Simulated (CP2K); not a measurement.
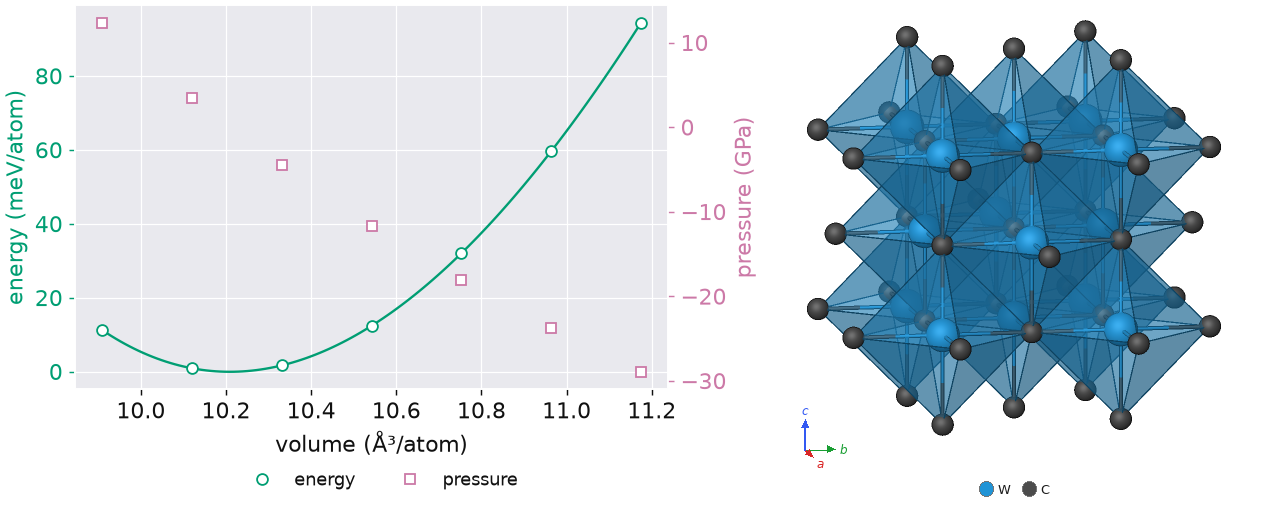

Figure. Energy and pressure against volume for WC, space group Fm-3m (No. 225). The conventional cell is drawn beside the plot.

A third-order Birch–Murnaghan fit gives V0 = 10.21 Å³/atom, B0 = 389 GPa and B′ = 4.3. The energy is 11.25 meV/atom at volume 9.91 Å³/atom and 94.39 meV/atom at 11.17 Å³/atom; the lowest computed point is at volume 10.12 Å³/atom (0.95 meV/atom), in a single well. The pressure falls from 12.36 GPa at volume 9.91 Å³/atom to −28.92 GPa at 11.17 Å³/atom, and changes sign near 10.21 Å³/atom.

Computed with CP2K 2026.2: DFT in Gaussian orbitals with a plane-wave density, no spin polarisation; energies at scaled volumes of the given cell, shape and fractions fixed, counted from the fit's minimum, third-order Birch-Murnaghan fit. Level: PBEsol.

| setting | value |
| --- | --- |
| k mesh | 10×10×10 |
| occupations | Fermi–Dirac |
| smearing width | 0.05 eV |
| potentials | GTH PBE with UZH TZVP basis |
| density cutoff | 6123 eV |
| program settings | ngrids 4, basis sets W TZVP-MOLOPT-PBE-GTH-q14, basis sets C TZVP-MOLOPT-PBE-GTH-q4, cutoff ry 450 Ry, rel cutoff ry 60 Ry |

Cell as given: a = 3.101 Å, b = 3.101 Å, c = 3.101 Å, α = 60.00°, β = 60.00°, γ = 60.00°; 2 atoms.

The PBEsol equation of state behind this (2 atoms in its input) took 19 min on one thread of Intel Xeon Platinum 8488C (Sapphire Rapids). The host was shared with other jobs, which can slow a run.
